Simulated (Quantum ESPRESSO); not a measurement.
# The Ti L₃ absorption edge of TiS

TiS in the hexagonal space group P6̄m2, with a = 3.267 Å and c = 3.217 Å. The nearest neighbours of the Ti atom in question are six S at 2.48 Å. Quantum ESPRESSO's XSpectra gave the spectrum, with LDA and dipole transitions into the empty bands. One of the 12 atoms of the repeated cell carries a core hole, and the excited electron sits in the lowest empty state. The lines are broadened by a Lorentzian of 0.4 eV half width that widens to 1.75 eV at 25 eV.

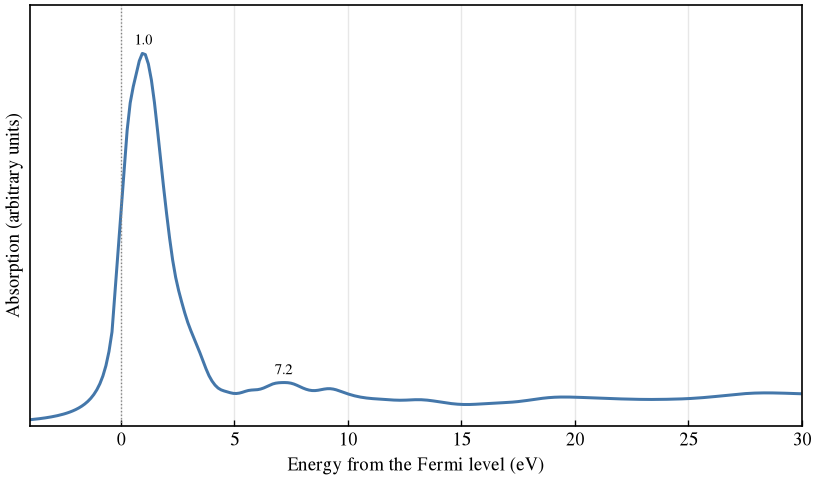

The strongest maximum lies 1.0 eV above the Fermi level; a further maximum stands at 7.2 eV. Half of the greatest height is reached at −0.1 eV. The L₂ edge, which follows at higher energy, isn't included. The coupling between the 2p hole and the 3d electrons, which reshapes the L edges of such metals, is left out. Only 5.7 Å part a hole from its images, so a larger cell could change the shape somewhat. The structure is taken as given: this run doesn't tell whether it is the form that the compound takes at room conditions.

Unless a measurement is named, the values are calculated.

Measured cost of the runs behind these results (LDA, TiS, cutoff 40 Ry), all on 4 MPI ranks of Arm Neoverse V2, shared host:

| program | run | atoms | k-mesh | core hole | wall time |
| --- | --- | --- | --- | --- | --- |
| Quantum ESPRESSO's pw.x | SCF | 2 | 9×9×8 | – | 2.3 s |
| Quantum ESPRESSO's pw.x | SCF | 12 | 5×5×4 | XCH | 48 s |
| Quantum ESPRESSO's xspectra.x | absorption spectrum | 12 | 6×6×5 | XCH | 7.6 min |

Each time is that of one step. Some steps read the files of earlier runs, which need not all be listed here.

[This study's Quantum ESPRESSO runs used version 7.5.]
